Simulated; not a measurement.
## Molecular dynamics of C₃H₆Si (part 1 of 2)

C₃H₆Si, SMILES C[SiH]1C=C1, computed with RKS revPBE-d3bj/def2-SVP.

The geometry comes from this level: PBE0-D4/def2-TZVP. Figures and captions count atoms from 1; the log counts them from 0 in places.

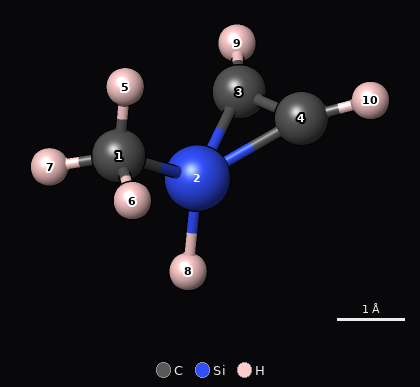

The input geometry (ball-and-stick view, seen at a tilt; atoms are numbered from 1 in the order of the input).

**Input file**
```yaml
crystal:
  periodic: [false, false, false]
  atoms:
    - {symbol: C, position_ang: [-1.303902, 0.293871, -0.920626]}
    - {symbol: Si, position_ang: [-0.237961, -0.250475, 0.506479]}
    - {symbol: C, position_ang: [1.486735, -0.756855, 0.323184]}
    - {symbol: C, position_ang: [1.385166, 0.458931, 0.862428]}
    - {symbol: H, position_ang: [-0.689683, 0.688990, -1.731742]}
    - {symbol: H, position_ang: [-2.003994, 1.071501, -0.604039]}
    - {symbol: H, position_ang: [-1.891327, -0.544016, -1.305188]}
    - {symbol: H, position_ang: [-1.063440, -0.808094, 1.608726]}
    - {symbol: H, position_ang: [2.309761, -1.408080, 0.052841]}
    - {symbol: H, position_ang: [2.091746, 1.203225, 1.210736]}
basis:
  gaussian: {orbitals: def2-SVP}
hamiltonian: {xc: {name: revPBE}, dispersion: d3bj}
md: {timestep: 0.5 fs, n_steps: 50, ensemble: nvt_nose_hoover, temperature: 1500, initial_velocities: maxwell_boltzmann, seed: 253}
```

Run on 2 threads of Arm Neoverse V1, 23 GiB of memory available, shared host.

Launched with:
```bash
dft run in.yaml --threads 2 --pin off --events-out ev --progress --plain --max-ram 4352MiB
```

**The program's output**
```
Functional definition: revPBE
  name "revPBE"
  cite "Zhang & Yang, Phys. Rev. Lett. 80, 890 (1998) doi:10.1103/PhysRevLett.80.890"
  cite "Perdew, Burke & Ernzerhof, Phys. Rev. Lett. 77, 3865 (1996) doi:10.1103/PhysRevLett.77.3865"
  parameter kappa = 1.245
  parameter beta = 0.06672455060314922
  exchange = pbe_x(kappa = kappa, mu = beta*pi^2/3)
  correlation = pbe_c(beta = beta)
1018 factors; their error is unknown
mean field evaluation 1: about -11064.9512 eV, gradient 6.8e1 eV
mean field evaluation 2: about -11046.3319 eV, gradient 1.0e2 eV
mean field evaluation 4: about -11077.1583 eV, gradient 8.5e0 eV
mean field evaluation 8: about -11077.3614 eV, gradient 2.7e-1 eV
mean field evaluation 16: about -11077.3021 eV, gradient 1.2e-3 eV
mean field -11077.30207282 eV, -407.0833427112 hartree, gradient 4.3e-5 eV, S^2 0.000000; 0 other end points of the search recorded, 0 dependent functions left out
the calculation of the forces begins
reference -11077.30211459 eV, -407.0833442460 hartree; 19, 19 occupied and 71, 71 virtual orbitals, 1018 factors
md step     0: t =     0.00 fs  T =  1500.0 K  F+E_penalty+E_count = -11077.79104136 eV  E_kin = 1.551120 eV  conserved = -11076.23992137 eV  (28 SCF iters)
these checks for a lower state are left out or cut short: starts, cluster_reference, orbital_swaps, neighbouring_geometries, increment
1018 factors; their error is unknown
mean field -11077.19302573 eV, -407.0793353044 hartree, gradient 1.1e-5 eV, S^2 0.000000; 0 other end points of the search recorded, 0 dependent functions left out
the calculation of the forces begins
reference -11077.19306732 eV, -407.0793368328 hartree; 19, 19 occupied and 71, 71 virtual orbitals, 1018 factors
md step     1: t =     0.50 fs  T =  1396.7 K  F+E_penalty+E_count = -11077.68346126 eV  E_kin = 1.444285 eV  conserved = -11076.23917663 eV  (30 SCF iters, 3 dispersion substeps)
[... from here on the SCF iterations and repeated set-up lines of each step are left out, up to the last step ...]
md step     2: t =     1.00 fs  T =  1188.0 K  F+E_penalty+E_count = -11077.46214787 eV  E_kin = 1.228485 eV  conserved = -11076.23366873 eV  (30 SCF iters, 3 dispersion substeps)
md step     3: t =     1.50 fs  T =   959.6 K  F+E_penalty+E_count = -11077.21770793 eV  E_kin = 0.992330 eV  conserved = -11076.22539975 eV  (30 SCF iters, 3 dispersion substeps)
md step     4: t =     2.00 fs  T =   826.4 K  F+E_penalty+E_count = -11077.07530562 eV  E_kin = 0.854567 eV  conserved = -11076.22079017 eV  (30 SCF iters, 3 dispersion substeps)
md step     5: t =     2.50 fs  T =   849.7 K  F+E_penalty+E_count = -11077.10271789 eV  E_kin = 0.878702 eV  conserved = -11076.22411462 eV  (30 SCF iters, 3 dispersion substeps)
md step     6: t =     3.00 fs  T =   987.1 K  F+E_penalty+E_count = -11077.25218230 eV  E_kin = 1.020789 eV  conserved = -11076.23156373 eV  (30 SCF iters, 3 dispersion substeps)
md step     7: t =     3.50 fs  T =  1136.4 K  F+E_penalty+E_count = -11077.41153262 eV  E_kin = 1.175100 eV  conserved = -11076.23670534 eV  (30 SCF iters, 3 dispersion substeps)
md step     8: t =     4.00 fs  T =  1216.9 K  F+E_penalty+E_count = -11077.49543372 eV  E_kin = 1.258336 eV  conserved = -11076.23749790 eV  (30 SCF iters, 3 dispersion substeps)
md step     9: t =     4.50 fs  T =  1204.7 K  F+E_penalty+E_count = -11077.48084974 eV  E_kin = 1.245803 eV  conserved = -11076.23559107 eV  (30 SCF iters, 3 dispersion substeps)
md step    10: t =     5.00 fs  T =  1117.5 K  F+E_penalty+E_count = -11077.38796782 eV  E_kin = 1.155607 eV  conserved = -11076.23305513 eV  (30 SCF iters, 3 dispersion substeps)
md step    11: t =     5.50 fs  T =   986.8 K  F+E_penalty+E_count = -11077.25058718 eV  E_kin = 1.020449 eV  conserved = -11076.23098151 eV  (31 SCF iters, 3 dispersion substeps)
md step    12: t =     6.00 fs  T =   841.4 K  F+E_penalty+E_count = -11077.09863827 eV  E_kin = 0.870028 eV  conserved = -11076.22960032 eV  (31 SCF iters, 3 dispersion substeps)
md step    13: t =     6.50 fs  T =   701.8 K  F+E_penalty+E_count = -11076.95332278 eV  E_kin = 0.725757 eV  conserved = -11076.22869705 eV  (31 SCF iters, 3 dispersion substeps)
md step    14: t =     7.00 fs  T =   582.7 K  F+E_penalty+E_count = -11076.82926258 eV  E_kin = 0.602588 eV  conserved = -11076.22794019 eV  (32 SCF iters, 3 dispersion substeps)
md step    15: t =     7.50 fs  T =   496.2 K  F+E_penalty+E_count = -11076.73883127 eV  E_kin = 0.513097 eV  conserved = -11076.22713035 eV  (32 SCF iters, 3 dispersion substeps)
md step    16: t =     8.00 fs  T =   454.5 K  F+E_penalty+E_count = -11076.69485358 eV  E_kin = 0.469988 eV  conserved = -11076.22639264 eV  (32 SCF iters, 3 dispersion substeps)
md step    17: t =     8.50 fs  T =   468.2 K  F+E_penalty+E_count = -11076.70866906 eV  E_kin = 0.484169 eV  conserved = -11076.22617115 eV  (32 SCF iters, 3 dispersion substeps)
md step    18: t =     9.00 fs  T =   540.0 K  F+E_penalty+E_count = -11076.78353723 eV  E_kin = 0.558450 eV  conserved = -11076.22693408 eV  (30 SCF iters, 3 dispersion substeps)
md step    19: t =     9.50 fs  T =   658.6 K  F+E_penalty+E_count = -11076.90771391 eV  E_kin = 0.680996 eV  conserved = -11076.22879387 eV  (32 SCF iters, 3 dispersion substeps)
md step    20: t =    10.00 fs  T =   796.7 K  F+E_penalty+E_count = -11077.05284895 eV  E_kin = 0.823808 eV  conserved = -11076.23141607 eV  (32 SCF iters, 3 dispersion substeps)
md step    21: t =    10.50 fs  T =   916.7 K  F+E_penalty+E_count = -11077.17938509 eV  E_kin = 0.947890 eV  conserved = -11076.23424314 eV  (31 SCF iters, 3 dispersion substeps)
md step    22: t =    11.00 fs  T =   979.1 K  F+E_penalty+E_count = -11077.24592071 eV  E_kin = 1.012438 eV  conserved = -11076.23666248 eV  (32 SCF iters, 3 dispersion substeps)
md step    23: t =    11.50 fs  T =   953.2 K  F+E_penalty+E_count = -11077.21988050 eV  E_kin = 0.985643 eV  conserved = -11076.23787482 eV  (31 SCF iters, 3 dispersion substeps)
md step    24: t =    12.00 fs  T =   830.0 K  F+E_penalty+E_count = -11077.09086928 eV  E_kin = 0.858282 eV  conserved = -11076.23666453 eV  (31 SCF iters, 3 dispersion substeps)
md step    25: t =    12.50 fs  T =   639.2 K  F+E_penalty+E_count = -11076.88850962 eV  E_kin = 0.661020 eV  conserved = -11076.23194641 eV  (31 SCF iters, 3 dispersion substeps)
md step    26: t =    13.00 fs  T =   458.6 K  F+E_penalty+E_count = -11076.69450650 eV  E_kin = 0.474272 eV  conserved = -11076.22498999 eV  (31 SCF iters, 3 dispersion substeps)
md step    27: t =    13.50 fs  T =   388.1 K  F+E_penalty+E_count = -11076.61742669 eV  E_kin = 0.401373 eV  conserved = -11076.22105557 eV  (31 SCF iters, 3 dispersion substeps)
md step    28: t =    14.00 fs  T =   479.7 K  F+E_penalty+E_count = -11076.71522091 eV  E_kin = 0.495997 eV  conserved = -11076.22449588 eV  (31 SCF iters, 3 dispersion substeps)
md step    29: t =    14.50 fs  T =   686.5 K  F+E_penalty+E_count = -11076.93640004 eV  E_kin = 0.709894 eV  conserved = -11076.23216185 eV  (30 SCF iters, 3 dispersion substeps)
md step    30: t =    15.00 fs  T =   901.5 K  F+E_penalty+E_count = -11077.16349546 eV  E_kin = 0.932172 eV  conserved = -11076.23752341 eV  (30 SCF iters, 3 dispersion substeps)
md step    31: t =    15.50 fs  T =  1039.0 K  F+E_penalty+E_count = -11077.30578145 eV  E_kin = 1.074382 eV  conserved = -11076.23828424 eV  (30 SCF iters, 3 dispersion substeps)
md step    32: t =    16.00 fs  T =  1073.5 K  F+E_penalty+E_count = -11077.33865886 eV  E_kin = 1.110113 eV  conserved = -11076.23619427 eV  (31 SCF iters, 3 dispersion substeps)
md step    33: t =    16.50 fs  T =  1023.8 K  F+E_penalty+E_count = -11077.28375791 eV  E_kin = 1.058707 eV  conserved = -11076.23347419 eV  (31 SCF iters, 3 dispersion substeps)
md step    34: t =    17.00 fs  T =   923.6 K  F+E_penalty+E_count = -11077.17717231 eV  E_kin = 0.955098 eV  conserved = -11076.23123317 eV  (31 SCF iters, 3 dispersion substeps)
md step    35: t =    17.50 fs  T =   804.3 K  F+E_penalty+E_count = -11077.05148317 eV  E_kin = 0.831682 eV  conserved = -11076.22963034 eV  (31 SCF iters, 3 dispersion substeps)
md step    36: t =    18.00 fs  T =   690.2 K  F+E_penalty+E_count = -11076.93166054 eV  E_kin = 0.713679 eV  conserved = -11076.22840799 eV  (32 SCF iters, 3 dispersion substeps)
md step    37: t =    18.50 fs  T =   600.7 K  F+E_penalty+E_count = -11076.83755824 eV  E_kin = 0.621211 eV  conserved = -11076.22730914 eV  (32 SCF iters, 3 dispersion substeps)
md step    38: t =    19.00 fs  T =   553.0 K  F+E_penalty+E_count = -11076.78679361 eV  E_kin = 0.571896 eV  conserved = -11076.22635555 eV  (29 SCF iters, 3 dispersion substeps)
md step    39: t =    19.50 fs  T =   561.0 K  F+E_penalty+E_count = -11076.79403058 eV  E_kin = 0.580078 eV  conserved = -11076.22590870 eV  (32 SCF iters, 3 dispersion substeps)
md step    40: t =    20.00 fs  T =   630.4 K  F+E_penalty+E_count = -11076.86577178 eV  E_kin = 0.651880 eV  conserved = -11076.22640067 eV  (31 SCF iters, 3 dispersion substeps)
md step    41: t =    20.50 fs  T =   753.9 K  F+E_penalty+E_count = -11076.99429745 eV  E_kin = 0.779555 eV  conserved = -11076.22791494 eV  (31 SCF iters, 3 dispersion substeps)
md step    42: t =    21.00 fs  T =   909.5 K  F+E_penalty+E_count = -11077.15651596 eV  E_kin = 0.940449 eV  conserved = -11076.23005843 eV  (31 SCF iters, 3 dispersion substeps)
md step    43: t =    21.50 fs  T =  1066.1 K  F+E_penalty+E_count = -11077.31964658 eV  E_kin = 1.102387 eV  conserved = -11076.23224485 eV  (30 SCF iters, 3 dispersion substeps)
md step    44: t =    22.00 fs  T =  1191.6 K  F+E_penalty+E_count = -11077.45014473 eV  E_kin = 1.232245 eV  conserved = -11076.23403851 eV  (30 SCF iters, 3 dispersion substeps)
md step    45: t =    22.50 fs  T =  1260.2 K  F+E_penalty+E_count = -11077.52101133 eV  E_kin = 1.303142 eV  conserved = -11076.23527531 eV  (30 SCF iters, 3 dispersion substeps)
md step    46: t =    23.00 fs  T =  1255.3 K  F+E_penalty+E_count = -11077.51530315 eV  E_kin = 1.298078 eV  conserved = -11076.23594340 eV  (30 SCF iters, 3 dispersion substeps)
md step    47: t =    23.50 fs  T =  1171.7 K  F+E_penalty+E_count = -11077.42744017 eV  E_kin = 1.211642 eV  conserved = -11076.23579491 eV  (30 SCF iters, 3 dispersion substeps)
md step    48: t =    24.00 fs  T =  1020.4 K  F+E_penalty+E_count = -11077.26791184 eV  E_kin = 1.055205 eV  conserved = -11076.23387195 eV  (30 SCF iters, 3 dispersion substeps)
md step    49: t =    24.50 fs  T =   840.7 K  F+E_penalty+E_count = -11077.07643179 eV  E_kin = 0.869344 eV  conserved = -11076.22926098 eV  (30 SCF iters, 3 dispersion substeps)
these checks for a lower state are left out or cut short: starts, cluster_reference, orbital_swaps, neighbouring_geometries, increment
1018 factors; their error is unknown
mean field -11076.44495628 eV, -407.0518442594 hartree, gradient 1.4e-5 eV, S^2 0.000000; 0 other end points of the search recorded, 0 dependent functions left out
the calculation of the forces begins
reference -11076.44499848 eV, -407.0518458099 hartree; 19, 19 occupied and 71, 71 virtual orbitals, 1018 factors
1018 factors; their error is unknown
mean field evaluation 416: about -11075.4789 eV, gradient 1.7e1 eV
mean field -11076.44495628 eV, -407.0518442594 hartree, gradient 1.6e-5 eV, S^2 0.000000; 1 other end points of the search recorded, 0 dependent functions left out
the calculation of the forces begins
reference -11076.44499848 eV, -407.0518458099 hartree; 19, 19 occupied and 71, 71 virtual orbitals, 1018 factors
md step    50: t =    25.00 fs  T =   705.2 K  F+E_penalty+E_count = -11076.93011897 eV  E_kin = 0.729247 eV  conserved = -11076.22390123 eV  (28 SCF iters, 3 dispersion substeps)
```

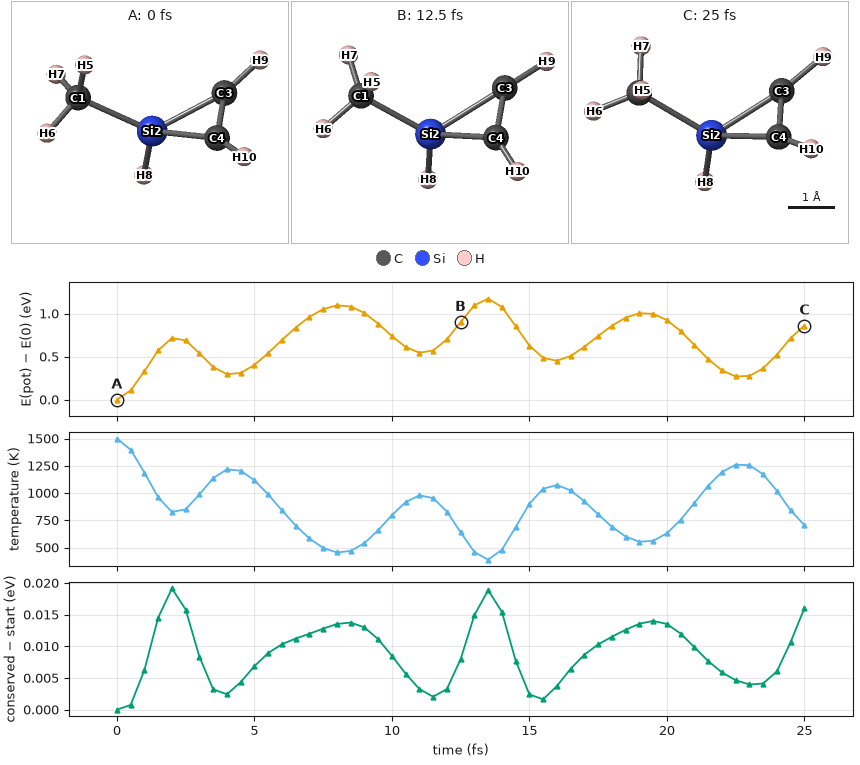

Frames of the molecular dynamics (ball-and-stick, seen at a tilt) above the curves, on which the letters mark them. The trajectory kept here has 51 frames over 25 fs. The temperature starts at 1500 K, ranges from 388 to 1500 K and averages 832 K over the second half. The potential energy ends 0.861 eV above its first value. The conserved quantity stays within 0.019 eV. After an unweighted best fit of the last frame on the first, the root-mean-square displacement is 0.42 Å, and H7 has moved furthest (0.73 Å).

```
Total energy: -11076.93016116 eV, -407.0696752098 hartree
Atom 0 at    -1.259140     0.267821    -0.992319 Å, force    -2.781230    -5.558763     2.602902 eV/Å
Atom 1 at    -0.283547    -0.214245     0.602932 Å, force    -0.324203    -0.261093    -0.166239 eV/Å
Atom 2 at     1.448053    -0.747982     0.240773 Å, force     1.529772    -3.681351    -0.933805 eV/Å
Atom 3 at     1.443925     0.427203     0.821684 Å, force    -1.615008     0.590407     0.188373 eV/Å
Atom 4 at    -0.841514     1.069227    -1.331683 Å, force     3.194315     5.807806    -2.552162 eV/Å
Atom 5 at    -2.342287     0.481405    -0.948478 Å, force    -0.136453    -0.176623     0.399199 eV/Å
Atom 6 at    -1.111777    -0.538465    -1.740968 Å, force     0.001577    -0.037656     0.098425 eV/Å
Atom 7 at    -1.105533    -0.766368     1.810529 Å, force     0.481214     0.324531    -0.704288 eV/Å
Atom 8 at     2.371136    -1.459802    -0.007705 Å, force    -1.881905     1.171117     0.208132 eV/Å
Atom 9 at     2.280545     0.990834     1.083992 Å, force     1.531920     1.821626     0.859464 eV/Å
Dipole moment:    -0.026214     0.046834    -0.098830 e Å
```

**Trajectory as extended XYZ (Å, eV, eV/Å), 20 of the 51 frames kept, from step=0 to step=50**
```
10
Properties=species:S:1:pos:R:3:forces:R:3 step=0 time_fs=0.0 energy=-11077.79104 temperature=1500.0
C    -1.3039    0.2939   -0.9206    0.0858  -0.0289   0.0820
Si   -0.2380   -0.2505    0.5065   -0.7550  -0.0998   0.0802
C     1.4867   -0.7569    0.3232    0.2240  -0.6828  -0.3054
C     1.3852    0.4589    0.8624    0.1083   0.7078   0.3090
H    -0.6897    0.6890   -1.7317    0.3121   0.2041  -0.4166
H    -2.0040    1.0715   -0.6040   -0.3634   0.3996   0.1540
H    -1.8913   -0.5440   -1.3052   -0.3037  -0.4256  -0.2039
H    -1.0634   -0.8081    1.6087   -0.1806  -0.1274   0.2554
H     2.3098   -1.4081    0.0528    0.4742  -0.4273  -0.1786
H     2.0917    1.2032    1.2107    0.3984   0.4802   0.2240
10
Properties=species:S:1:pos:R:3:forces:R:3 step=3 time_fs=1.5 energy=-11077.21771 temperature=959.6
C    -1.2887    0.2890   -0.9253   -3.7305  -2.5931   4.1598
Si   -0.2432   -0.2420    0.5126   -0.4100  -0.1584  -0.3554
C     1.4875   -0.7542    0.3121    1.5225  -2.2562  -0.8547
C     1.3851    0.4522    0.8492   -1.4224  -0.5900  -0.3330
H    -0.7178    0.7006   -1.5950    3.7721   2.6147  -4.7140
H    -2.0173    1.0384   -0.5947   -0.3781   0.2553   0.1556
H    -1.8529   -0.5711   -1.3307   -0.0089  -0.0262  -0.1440
H    -1.0355   -0.7912    1.6035   -0.4916  -0.3546   0.6780
H     2.3466   -1.4743    0.0634   -0.9407   0.8381   0.2504
H     1.9859    1.1713    1.2610    2.0875   2.2704   1.1572
10
Properties=species:S:1:pos:R:3:forces:R:3 step=5 time_fs=2.5 energy=-11077.10272 temperature=849.7
C    -1.2818    0.2835   -0.9249   -4.2283  -2.8502   4.0608
Si   -0.2469   -0.2363    0.5165   -0.2399  -0.2840  -0.5108
C     1.4894   -0.7545    0.3040    1.8665  -2.8216  -0.9850
C     1.3838    0.4472    0.8401   -1.2347  -0.2430  -0.1645
H    -0.6975    0.7354   -1.5529    3.8923   2.8481  -4.6831
H    -2.0307    1.0196   -0.5865   -0.2697   0.0720   0.0773
H    -1.8279   -0.5901   -1.3495    0.1781   0.2541  -0.1252
H    -1.0223   -0.7839    1.6075   -0.5963  -0.4416   0.8313
H     2.3618   -1.5102    0.0729   -1.3850   1.3021   0.3453
H     1.9377    1.1743    1.3067    2.0169   2.1641   1.1539
```

The run behind this (10 atoms in its input) took 67 s on 2 threads of Arm Neoverse V1. The machine was shared, so the time is rough. The program was a development build.
